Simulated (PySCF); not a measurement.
## Tune calculation, with input and output: Ge₂W

Ge₂W (I4/mmm, 3 atoms in the cell), computed with Kohn-Sham DFT of a periodic cell in Gaussian orbitals, PBEsol, DZVP-MOLOPT-SR/GTH-PBE, no spin polarisation (PySCF 2.14.0).

The structure derives from an entry of the Crystallography Open Database. It belongs to a series of runs on one base structure; here: symmetry = False.

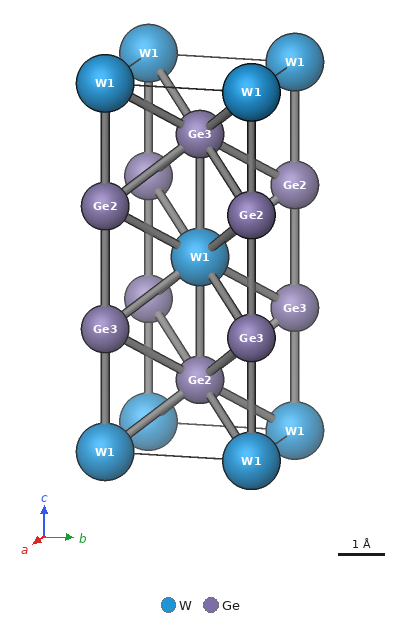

Figure 1. The input geometry (ball-and-stick view of the cell 2 times as large as that of the calculation, set on its symmetry axes, seen slightly off an axis; atoms are numbered from 1 in the order of the input). Near neighbours in the crystal (not all of them lie inside the picture): W has 10 Ge at 2.72 to 2.73 Å; Ge has 5 Ge at 2.72 to 2.73 Å and 5 W at 2.72 to 2.73 Å.

## The input
```python
import json
import numpy as np
from pyscf.pbc import gto, scf, dft, df

cell = gto.Cell()
cell.basis = {'Ge': 'DZVP-MOLOPT-SR-GTH-q4', 'W': 'DZVP-MOLOPT-SR-GTH-q14'}
cell.pseudo = {'Ge': 'GTH-PBE-q4', 'W': 'GTH-PBE-q14'}
cell.fromfile('Ge2W.xyz')
cell.ke_cutoff = 80  # hartree
cell.exp_to_discard = 0.02
cell.precision = 1e-08
cell.max_memory = 26880  # MB
cell.verbose = 4
cell.build()

res = {}
kpts = cell.make_kpts([2, 2, 2])
mf = dft.KRKS(cell, kpts, xc='pbesol')
mf = mf.multigrid_numint()
mf = mf.smearing(sigma=0.00183747, method='fermi')  # hartree
mf.conv_tol = 1e-07
mf.max_cycle = 60

mf.kernel()
res.update(converged=bool(mf.converged), e_tot=mf.e_tot, nelec=cell.nelectron, nao=cell.nao, mesh=list(map(int, cell.mesh)), a=cell.lattice_vectors().tolist(), coords=cell.atom_coords().tolist(),
           mo_energy=[np.real(x).tolist() for x in mf.mo_energy], mo_occ=[np.real(x).tolist() for x in mf.mo_occ])
res.update(e_free=mf.e_free, e_zero=mf.e_zero)
res.update(kpts=cell.get_scaled_kpts(kpts).tolist())
res['parts'] = {k: float(np.real(v)) for k, v in mf.scf_summary.items() if np.isscalar(v)}
json.dump(res, open('results.json', 'w'))
if not mf.converged:
    raise SystemExit('SCF not converged')

print('levels (eV)')
for i, kp in enumerate(res['kpts'][:40]):
    print('k %7.4f %7.4f %7.4f  ' % tuple(kp), ' '.join('%.3f' % (x * 27.211386) for x in res['mo_energy'][i][:16]))

# Mulliken populations
dm, s = np.asarray(mf.make_rdm1()), np.asarray(mf.get_ovlp())
sites = cell.aoslice_by_atom()[:, 2:]
tot = np.einsum('kij,kji->i', dm, s).real / len(kpts)
res['mulliken'] = [cell.atom_charge(i) - tot[a0:a1].sum() for i, (a0, a1) in enumerate(sites)]
print('Mulliken charges', np.round(res['mulliken'], 5))
res['meta_lowdin'] = mf.mulliken_meta()[1].tolist()
res['done'] = True
json.dump(res, open('results.json', 'w'))
```

## File Ge2W.xyz
```
3
Lattice="-1.6600000000 1.6600000000 4.0960000000 1.6600000000 -1.6600000000 4.0960000000 1.6600000000 1.6600000000 -4.0960000000" Properties=species:S:1:pos:R:3 pbc="T T T"
W      0.0000000000      0.0000000000      0.0000000000
Ge     0.0000000000      0.0000000000      5.4616064000
Ge     0.0000000000      0.0000000000      2.7303936000
```

Machine: 1 thread of Arm Neoverse N1, 90 GiB of memory available, host not shared.

Launch command:
```bash
OMP_NUM_THREADS=1 python -u run.py > log
```

## What the program printed
```
Discarded 0 diffused primitive functions, 0 contracted functions

******** <class 'pyscf.pbc.scf.smearing.SmearingKRKS'> ********
method = SmearingKRKS
initial guess = minao
damping factor = 0
level_shift factor = 0
DIIS = <class 'pyscf.scf.diis.CDIIS'>
diis_start_cycle = 1
diis_space = 8
diis_damp = 0
SCF conv_tol = 1e-07
SCF conv_tol_grad = None
SCF max_cycles = 60
direct_scf = True
direct_scf_tol = 1e-13

******** PBC SCF flags ********
N kpts = 8
Exchange divergence treatment (exxdiv) = ewald
    madelung (= occupied orbital energy shift) = 0.2081356320439574
    Total energy shift due to Ewald probe charge = -1/2 * Nelec*madelung = -2.28949195248
Smearing method = fermi
DF object = <pyscf.pbc.df.fft.FFTDF object>
XC functionals = pbesol
small_rho_cutoff = 0
Uniform grid, mesh = [37 37 37]
Set gradient conv threshold to 0.000316228
nelec by numeric integration = 22.004348162015102
init E= -75.3775371059188
    sigma = 0.00183747  Optimized mu = 0.645689292548  entropy = 0.693926953326
nelec by numeric integration = 21.999999999769564
    Total E(T) = -75.7517636826899  Free energy = -75.7530387526488  E0 = -75.7524012176693
cycle= 1 E= -75.7517636826899  delta_E= -0.374  |g|= 2.36  |ddm|= 13.2
    sigma = 0.00183747  Optimized mu = 0.434650240174  entropy = 0.0763577658548
nelec by numeric integration = 22.000000000170402
    Total E(T) = -74.1103428110651  Free energy = -74.1104831161692  E0 = -74.1104129636172
cycle= 2 E= -74.1103428110651  delta_E= 1.64  |g|= 6.22  |ddm|= 15.8
    sigma = 0.00183747  Optimized mu = 0.581048244127  entropy = 0.00490866907505
nelec by numeric integration = 21.999999999885443
    Total E(T) = -75.9855309627193  Free energy = -75.9855399822515  E0 = -75.9855354724854
cycle= 3 E= -75.9855309627193  delta_E= -1.88  |g|= 0.109  |ddm|= 11.3
    sigma = 0.00183747  Optimized mu = 0.58107279629  entropy = 0.0114507015626
nelec by numeric integration = 21.99999999987973
    Total E(T) = -75.9860141354619  Free energy = -75.9860351757825  E0 = -75.9860246556222
cycle= 4 E= -75.9860141354619  delta_E= -0.000483  |g|= 0.0258  |ddm|= 0.272
    sigma = 0.00183747  Optimized mu = 0.58200598559  entropy = 0.00881878213411
nelec by numeric integration = 21.99999999987881
    Total E(T) = -75.9860476155188  Free energy = -75.9860638197664  E0 = -75.9860557176426
cycle= 5 E= -75.9860476155188  delta_E= -3.35e-05  |g|= 0.0041  |ddm|= 0.0652
    sigma = 0.00183747  Optimized mu = 0.582069082461  entropy = 0.00898367632818
nelec by numeric integration = 21.999999999878565
    Total E(T) = -75.9860479868095  Free energy = -75.9860644940452  E0 = -75.9860562404273
cycle= 6 E= -75.9860479868095  delta_E= -3.71e-07  |g|= 0.00224  |ddm|= 0.0143
    sigma = 0.00183747  Optimized mu = 0.582135736329  entropy = 0.00891520147807
nelec by numeric integration = 21.999999999878472
    Total E(T) = -75.9860483474832  Free energy = -75.9860647288984  E0 = -75.9860565381908
cycle= 7 E= -75.9860483474832  delta_E= -3.61e-07  |g|= 3.5e-05  |ddm|= 0.00535
    sigma = 0.00183747  Optimized mu = 0.582135948144  entropy = 0.00891061451232
nelec by numeric integration = 21.999999999878483
    Total E(T) = -75.9860483560003  Free energy = -75.9860647289872  E0 = -75.9860565424937
cycle= 8 E= -75.9860483560003  delta_E= -8.52e-09  |g|= 1.44e-06  |ddm|= 0.000198
    sigma = 0.00183747  Optimized mu = 0.582135935905  entropy = 0.00891070380448
```

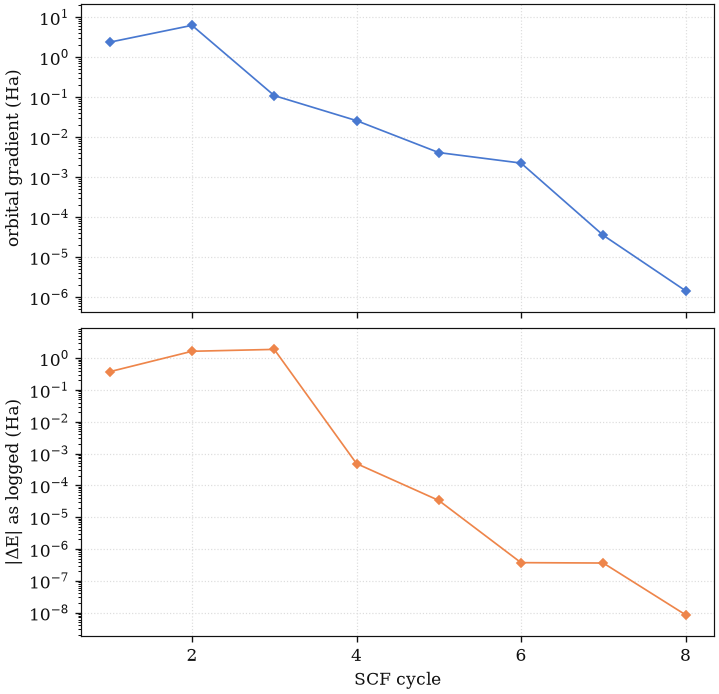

Figure 2. Convergence of the self-consistent field: orbital gradient and size of the energy change against the SCF cycle. The residual comes down, with one marked jump up, by a factor of about 2.5, at step 2.

```
nelec by numeric integration = 21.999999999878483
    Total E(T) = -75.9860483558364  Free energy = -75.9860647289873  E0 = -75.9860565424119
Extra cycle  E= -75.9860483558364  delta_E= 1.64e-10  |g|= 4.81e-07  |ddm|= 1.2e-05
converged SCF energy = -75.9860483558364
levels (eV)
k  0.0000  0.0000  0.0000   -58.047 -22.899 -22.899 -22.675 1.005 8.844 10.259 12.446 12.695 12.695 16.159 17.226 18.678 18.678 19.560 20.649
k -0.0000  0.0000  0.5000   -58.038 -23.032 -23.030 -22.645 5.453 8.487 8.670 9.360 10.567 12.507 13.774 17.670 17.927 18.081 19.173 19.430
k -0.0000  0.5000  0.0000   -58.042 -23.054 -22.884 -22.663 4.817 4.959 9.781 10.436 12.929 12.954 15.466 17.755 18.234 18.625 18.787 21.755
k -0.0000  0.5000  0.5000   -58.042 -23.054 -22.884 -22.663 4.817 4.959 9.781 10.436 12.929 12.954 15.466 17.755 18.234 18.625 18.787 21.755
k  0.5000 -0.0000  0.0000   -58.042 -23.054 -22.884 -22.663 4.817 4.959 9.781 10.436 12.929 12.954 15.466 17.755 18.234 18.625 18.787 21.755
k  0.5000 -0.0000  0.5000   -58.042 -23.054 -22.884 -22.663 4.817 4.959 9.781 10.436 12.929 12.954 15.466 17.755 18.234 18.625 18.787 21.755
k  0.5000  0.5000  0.0000   -58.038 -23.033 -23.030 -22.645 5.453 8.487 8.670 9.360 10.567 12.507 13.774 17.670 17.927 18.082 19.173 19.430
k  0.5000  0.5000  0.5000   -58.047 -22.900 -22.900 -22.687 2.872 4.272 12.136 13.213 14.342 14.342 15.107 15.107 16.223 18.043 19.068 23.725
Mulliken charges [ 0.33052 -0.16526 -0.16526]
 ** Mulliken pop on meta-lowdin orthogonal AOs **
 ** Mulliken pop  **
pop of  0 W 5s            1.99553
pop of  0 W 6s            0.74753
pop of  0 W 7s            0.00083
pop of  0 W 5px           1.99946
pop of  0 W 5py           1.99946
pop of  0 W 5pz           1.99922
pop of  0 W 6px           0.01995
pop of  0 W 6py           0.01995
pop of  0 W 6pz           0.00613
pop of  0 W 5dxy          0.94486
pop of  0 W 5dyz          1.33136
pop of  0 W 5dz^2         0.91322
pop of  0 W 5dxz          1.33136
pop of  0 W 5dx2-y2       0.81023
pop of  0 W 6dxy          0.00090
pop of  0 W 6dyz          0.00289
pop of  0 W 6dz^2         0.00296
pop of  0 W 6dxz          0.00289
pop of  0 W 6dx2-y2       0.00629
pop of  0 W 5f-3          0.00137
pop of  0 W 5f-2          0.00113
pop of  0 W 5f-1          0.00124
pop of  0 W 5f+0          0.00099
pop of  0 W 5f+1          0.00124
pop of  0 W 5f+2          0.00028
pop of  0 W 5f+3          0.00137
pop of  1 Ge 4s           1.42792
pop of  1 Ge 5s           0.00345
pop of  1 Ge 4px          0.82728
pop of  1 Ge 4py          0.82728
pop of  1 Ge 4pz          0.75272
pop of  1 Ge 5px          0.01745
pop of  1 Ge 5py          0.01745
pop of  1 Ge 5pz          0.00923
pop of  1 Ge 4dxy         0.00964
pop of  1 Ge 4dyz         0.01175
pop of  1 Ge 4dz^2        0.00666
pop of  1 Ge 4dxz         0.01175
pop of  1 Ge 4dx2-y2      0.00612
pop of  2 Ge 4s           1.42792
pop of  2 Ge 5s           0.00345
pop of  2 Ge 4px          0.82728
pop of  2 Ge 4py          0.82728
pop of  2 Ge 4pz          0.75272
pop of  2 Ge 5px          0.01745
pop of  2 Ge 5py          0.01745
pop of  2 Ge 5pz          0.00923
pop of  2 Ge 4dxy         0.00964
pop of  2 Ge 4dyz         0.01175
pop of  2 Ge 4dz^2        0.00666
pop of  2 Ge 4dxz         0.01175
pop of  2 Ge 4dx2-y2      0.00612
 ** Mulliken atomic charges  **
charge of    0W =     -0.14263
charge of    1Ge =      0.07131
charge of    2Ge =      0.07131
```

## Key numbers

| quantity | value |
| --- | --- |
| outcome | converged |
| space group (tolerance 0.01 Å) | I4/mmm (139) |
| electrons treated | 22 |
| free energy | −2067.6862 eV |
| total energy | −2067.6857 eV |
| Fermi energy of the self-consistent step | 15.841 eV |
| gap on the k-point mesh | none (metallic) |
| wall time | 11 min |
| peak memory | 0.95 GiB |

Points of doubt noted for this run: coarse mesh; density mesh low for hard elements. Spin–orbit coupling is left out, which matters for W. The k-point mesh is coarse for a cell of this size, so the results may not be converged.
